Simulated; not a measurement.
# Al2Pt (Fm-3m): heat capacity C_V against temperature, fitted and tested on a withheld row

The database entry behind the starting cell differs from later determinations by our own check (0.1 to 0.3 % short, probably kX units), so it need not match the best structure at ambient conditions.

System: Al2Pt (Fm-3m), 2 Al and 1 Pt in the cell. Cell as run: a = 4.169, b = 4.169, c = 4.169 Å, angles 60.0, 60.0, 60.0°, 3 atoms. From the study “Lattice dynamics of Al2Pt (Fm-3m)”.

Method: DFT PBEsol, scalar-relativistic, plane waves, PAW; PAW set soft_1. Settings shared by all rows: cutoff 420 eV, 12×12×12 k-mesh, 4×4×4 q-mesh, Methfessel-Paxton occupations, smearing width 0.2 eV, PAW set soft 1. The program's warnings: phonon interpolation lacks quadrupole term. Spin-orbit coupling is left out, which can matter for the heavy elements here. These are harmonic frequencies at zero temperature: anharmonic shifts, linewidths and thermal expansion are left out.

Harmonic thermodynamic functions per atom, from the density of states. Interpolated from a 4×4×4 q mesh.

Computed values, one withheld:

```csv
temperature (K),heat capacity C_V (J/mol-atom/K)
0,0.00
50,5.42
100,12.69
200,20.27
300,22.66
400,23.61
500,?
600,24.34
700,24.49
800,24.60
900,24.67
1000,24.72
```

**Question.** Choose a law, fit it, and give the withheld heat capacity C_V (temperature = 500 K).

**Law.** At high temperature the harmonic heat capacity approaches 3R as C_V = 3R (1 − Θ²/20T² + b/T⁴), a parabola in 1/T², with Θ the second-moment Debye temperature. Only rows above 0.85 × 3R are used. In symbols, C_V = c0 + c1 w + c2 w², w = 10⁴/T², with heat capacity C_V in J/mol-atom/K.

**Fit.** Least squares on 7 rows gives c0 = 24.9422, c1 = -22.2605 and c2 = 15.4684.

```csv
temperature (K),w,computed,fit,computed − fit
300,0.11111,22.66,22.660,0.000
400,0.0625,23.61,23.611,-0.001
600,0.027778,24.34,24.336,0.004
700,0.020408,24.49,24.494,-0.004
800,0.015625,24.60,24.598,0.002
900,0.012346,24.67,24.670,0.000
1000,0.01,24.72,24.721,-0.001
```

The intercept, 24.94, stands against 3R = 24.94 J/(mol K). From the linear term, Θ = √(−20 × 10⁴ c1 / c0) = 422 K.

**Prediction.** At temperature = 500 K, w = 0.04, so the law predicts 24.077 J/mol-atom/K. The computed value is 24.08 J/mol-atom/K, within one unit of its last digit of the prediction. The row lies between fitted rows, so this is an interpolation. The miss is of the size of the rounding of the printed values.

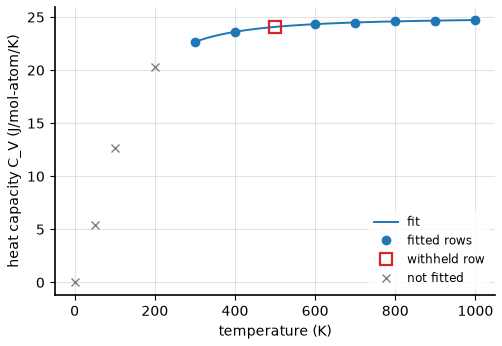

The rows, the fitted law and the withheld row.

The run (DFPT phonons, PBEsol, Al2Pt, 3 atoms, k-mesh 12×12×12, cutoff 420 eV, q-mesh 4×4×4) took 4.6 min on 4 threads of Arm Neoverse V2, shared host.

[Logs are printed without paths, hosts, clocks, repeated set-up lines and the standing remarks that a program may print on its own settings, such as how far it seeks lower states.]

[Hosts, paths, dates, database ids (printed as entryN), source tags and the programs' standing remarks are cut or masked in the printed files.]
